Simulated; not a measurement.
**The cluster Cs2I2− (doublet): a spread of methods and bases**

How do the results and run time of the cluster Cs2I2− (doublet) respond when the settings are drawn wide?

Program: an electronic-structure code, Gaussian basis. Level of theory: the settings change from run to run. These are calculated values, not measurements.

1 further run of the same task is left out (set aside as unsound or not needed). Runs told in other sessions of the task aren't counted.

### Step 1. The molecule

An earlier PBE-D4/def2-SVPD relaxation fixed the geometry. Cs, I take a core potential in def2 sets; no spin-orbit term is included.

4 atoms, charge -1, spin multiplicity 2.

Atoms are counted from 1 here; the program's logs count them from 0.

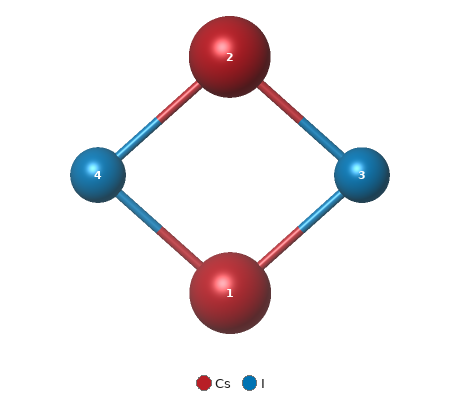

The structure; caesium red, iodine blue; atoms are numbered from 1 in the order of the file.

### Step 2. BHLYP/def2-TZVPP

This run has atoms shaken by 0.03 Å, relativity set to scalar.

in.yaml

```yaml
crystal:
  periodic: [false, false, false]
  atoms:
    - {symbol: Cs, position_ang: [2.004759, -1.192671, -0.681365]}
    - {symbol: Cs, position_ang: [-2.073217, 1.184604, 0.680148]}
    - {symbol: I, position_ang: [1.510185, 1.931354, 1.269832]}
    - {symbol: I, position_ang: [-1.514308, -1.905060, -1.251483]}
basis:
  gaussian: {orbitals: def2-TZVPP}
total_charge: -1
magnetization: {spin_polarized: true, initial_magnetization: 1}
hamiltonian: {xc: {name: BHLYP}, pseudopotentials: {relativity: scalar}}
scf: {omitted_lower_state_checks: [starts]}
output: {forces: true}
```

The run is started by

```sh
> dft run in.yaml --threads 4 --pin off --events-out ev --progress --plain --max-ram 3916MiB
```

Log:

```text
Functional definition: BHLYP
  name "BHLYP"
  cite "Becke, J. Chem. Phys. 98, 1372 (1993) doi:10.1063/1.464304"
  cite "Becke, Phys. Rev. A 38, 3098 (1988) doi:10.1103/PhysRevA.38.3098"
  cite "Lee, Yang & Parr, Phys. Rev. B 37, 785 (1988) doi:10.1103/PhysRevB.37.785"
  parameter a = 0.5
  exchange = (1 - a)*b88_x + a*exact_x
  correlation = lyp_c
these checks for a lower state are left out or cut short: starts
1432 factors; their error is unknown
mean field evaluation 1: about -17298.3607 eV, gradient 4.0e0 eV
mean field evaluation 2: about -17298.5091 eV, gradient 1.4e0 eV
mean field evaluation 4: about -17298.5331 eV, gradient 2.2e-1 eV
mean field evaluation 8: about -17299.7375 eV, gradient 5.0e-2 eV
mean field evaluation 16: about -17299.7378 eV, gradient 6.0e-4 eV
mean field -17299.73782573 eV, -635.7536389120 hartree, gradient 6.6e-6 eV, S^2 0.750139; 0 other end points of the search recorded, 0 dependent functions left out
the calculation of the forces begins
reference -17299.73796755 eV, -635.7536441237 hartree; 35, 34 occupied and 137, 138 virtual orbitals, 1432 factors
Total energy: -17299.73796755 eV, -635.7536441237 hartree
Relativity: scalar
Atom 0 at     2.004759    -1.192671    -0.681365 Å, force     0.053413     0.038938     0.026313 eV/Å
Atom 1 at    -2.073217     1.184604     0.680148 Å, force     0.010818     0.016969     0.011008 eV/Å
Atom 2 at     1.510185     1.931354     1.269832 Å, force    -0.009821    -0.030995    -0.019791 eV/Å
Atom 3 at    -1.514308    -1.905060    -1.251483 Å, force    -0.054410    -0.024913    -0.017530 eV/Å
Dipole moment:     0.107443    -0.090289    -0.054079 e Å
Checks for a lower state left out: starts
```

Wall time 9 s (4 threads of Arm Neoverse V1, shared host); peak memory 0.71 GiB.

Largest force 0.071 eV/Å, ⟨S²⟩ 0.750.

### Step 3. B97M-V/def2-SVP

This run has charge -2, multiplicity 1, atoms shaken by 0.03 Å, density fitting with def2-universal-jkfit, relativity set to none.

in.yaml

```yaml
crystal:
  periodic: [false, false, false]
  atoms:
    - {symbol: Cs, position_ang: [2.072880, -1.082447, -0.696559]}
    - {symbol: Cs, position_ang: [-2.067576, 1.193534, 0.732674]}
    - {symbol: I, position_ang: [1.514598, 1.948721, 1.252083]}
    - {symbol: I, position_ang: [-1.564595, -1.925492, -1.225272]}
basis:
  gaussian: {orbitals: def2-SVP, fitting: {mean_field: def2-universal-jkfit}}
total_charge: -2
hamiltonian: {xc: {name: B97M-V}, pseudopotentials: {relativity: none}}
scf: {omitted_lower_state_checks: [starts]}
```

The command is unchanged.

Log (excerpt; [...] marks lines left out):

```text
Functional definition: B97M-V
  name "B97M-V"
  cite "Mardirossian & Head-Gordon, J. Chem. Phys. 142, 074111 (2015) doi:10.1063/1.4907719"
  cite "Becke, J. Chem. Phys. 107, 8554 (1997) doi:10.1063/1.475007"
  cite "Vydrov & Van Voorhis, J. Chem. Phys. 133, 244103 (2010) doi:10.1063/1.3521275"
  # Of w^i u^j: cxij and so on, Table III.
[...]
  gx(w, u) = cx00 + cx01*u + cx02*u^2 + (cx10 + cx11*u)*w
  gss(w, u) = css00 + css02*u^2 + css10*w + (css32*w^3 + css42*w^4)*u^2
  gos(w, u) = cos00 + cos01*u + cos03*u^3 + cos10*w + cos32*w^3*u^2
[...]
      + integral(e_c_pw_mod_opposite_spin*gos(b97_w_opposite, b97_u_opposite)) + vv10(b, c)
[...]
696 factors; integrals over basis functions are off by at most 2.4e-2 eV
[...]
mean field -17303.18577362 eV, -635.8803486599 hartree, gradient 2.4e-5 eV, S^2 0.000000; 0 other end points of the search recorded, 0 dependent functions left out
reference -17303.18582460 eV, -635.8803505336 hartree; 35, 35 occupied and 65, 65 virtual orbitals, 696 factors
Total energy: -17303.18582460 eV, -635.8803505336 hartree
Checks for a lower state left out: starts
```

It took 15 s on 4 threads of Arm Neoverse V1, shared host.

### Step 4. BLYP/def2-TZVPP

Set apart from the defaults: atoms shaken by 0.03 Å, D4 dispersion, the search for lower states set to off.

in.yaml

```yaml
crystal:
  periodic: [false, false, false]
  atoms:
    - {symbol: Cs, position_ang: [2.088426, -1.144063, -0.695538]}
    - {symbol: Cs, position_ang: [-2.070945, 1.198815, 0.690024]}
    - {symbol: I, position_ang: [1.530049, 1.854454, 1.263163]}
    - {symbol: I, position_ang: [-1.487174, -1.955625, -1.265613]}
basis:
  gaussian: {orbitals: def2-TZVPP}
total_charge: -1
magnetization: {spin_polarized: true, initial_magnetization: 1}
hamiltonian: {xc: {name: BLYP}, dispersion: d4}
scf: {lower_state_search: off}
```

Launched as before.

Log (excerpt; [...] marks lines left out):

```text
Functional definition: BLYP
  name "BLYP"
  cite "Becke, Phys. Rev. A 38, 3098 (1988) doi:10.1103/PhysRevA.38.3098"
  cite "Lee, Yang & Parr, Phys. Rev. B 37, 785 (1988) doi:10.1103/PhysRevB.37.785"
[...]
1214 factors; their error is unknown
[...]
mean field -17300.46125279 eV, -635.7802243661 hartree, gradient 2.6e-6 eV, S^2 0.750060; 0 other end points of the search recorded, 0 dependent functions left out
reference -17300.46154348 eV, -635.7802350491 hartree; 35, 34 occupied and 137, 138 virtual orbitals, 1214 factors
Total energy: -17300.68972095 eV, -635.7886204161 hartree
Checks for a lower state left out: stability, starts, cluster_reference, orbital_swaps, neighbouring_geometries, increment
```

Run time: 2.7 s. Hardware: 4 threads of Arm Neoverse V1, shared host.

⟨S²⟩ 0.750.

### Step 5. PBE0/def2-TZVPD

This run has relativity set to none.

in.yaml

```yaml
crystal:
  periodic: [false, false, false]
  atoms:
    - {symbol: Cs, position_ang: [2.070250, -1.150467, -0.715577]}
    - {symbol: Cs, position_ang: [-2.070854, 1.157115, 0.705210]}
    - {symbol: I, position_ang: [1.510416, 1.927255, 1.268044]}
    - {symbol: I, position_ang: [-1.509812, -1.933913, -1.257676]}
basis:
  gaussian: {orbitals: def2-TZVPD}
total_charge: -1
magnetization: {spin_polarized: true, initial_magnetization: 1}
hamiltonian: {xc: {name: PBE0}, pseudopotentials: {relativity: none}}
```

The command is unchanged.

Log:

```text
Functional definition: PBE0
  name "PBE0"
  cite "Adamo & Barone, J. Chem. Phys. 110, 6158 (1999) doi:10.1063/1.478522"
  cite "Perdew, Burke & Ernzerhof, Phys. Rev. Lett. 77, 3865 (1996) doi:10.1103/PhysRevLett.77.3865"
  parent pbe
  parameter a = 0.25
  parameter kappa = 0.804
  parameter beta = 0.06672455060314922
  exchange = (1 - a)*pbe_x(kappa = kappa, mu = beta*pi^2/3) + a*exact_x
  correlation = pbe_c(beta = beta)
1536 factors; their error is unknown
mean field evaluation 1: about -17305.6126 eV, gradient 5.0e0 eV
mean field evaluation 2: about -17305.7435 eV, gradient 2.7e0 eV
mean field evaluation 4: about -17305.7752 eV, gradient 2.2e-1 eV
mean field evaluation 8: about -17306.2564 eV, gradient 1.2e-1 eV
mean field evaluation 16: about -17306.2565 eV, gradient 2.2e-4 eV
mean field evaluation 32: about -17305.9147 eV, gradient 1.4e0 eV
mean field -17306.25651656 eV, -635.9931963815 hartree, gradient 4.5e-6 eV, S^2 0.750143; 10 other end points of the search recorded, 0 dependent functions left out
reference -17306.25655593 eV, -635.9931978283 hartree; 35, 34 occupied and 147, 148 virtual orbitals, 1536 factors
Total energy: -17306.25655593 eV, -635.9931978283 hartree
```

Run time: 24 s. Hardware: 4 threads of Arm Neoverse V1, shared host; peak memory 1.1 GiB.

⟨S²⟩ 0.750.

### Step 6. The runs in one table

```tsv
level	charge	multiplicity	geometry	functions	energy (eV)	time
BHLYP/def2-TZVPP	-1	2	shaken	172	-17299.738	9 s
B97M-V/def2-SVP	-2	1	shaken	100	-17303.186	15 s
BLYP/def2-TZVPP	-1	2	shaken	172	-17300.690	2.7 s
PBE0/def2-TZVPD	-1	2	relaxed	182	-17306.257	24 s
```

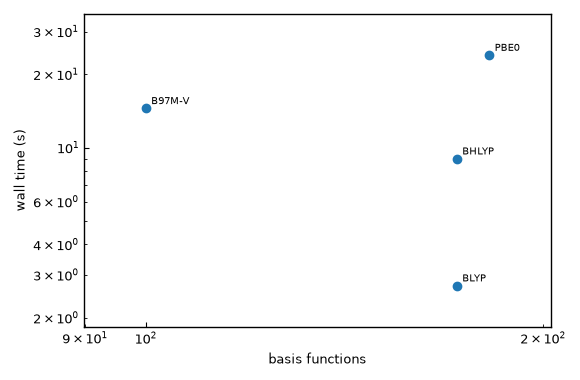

Wall time against the number of basis functions (shared host).

### Step 7. What came out

| quantity | value |
| --- | --- |
| runs | 4 |
| quickest | BLYP/def2-TZVPP, 2.7 s |
| slowest | PBE0/def2-TZVPD, 24 s |

**Reading.** The runs differ in state or geometry as well as level, so their energies can't be set against each other. Run time spans a factor of 9, from BLYP/def2-TZVPP to PBE0/def2-TZVPD. The jobs differ in tasks and options as well as level.

A small anion of this charge may not be bound in the gas phase; the finite basis can hold electrons that would leave.
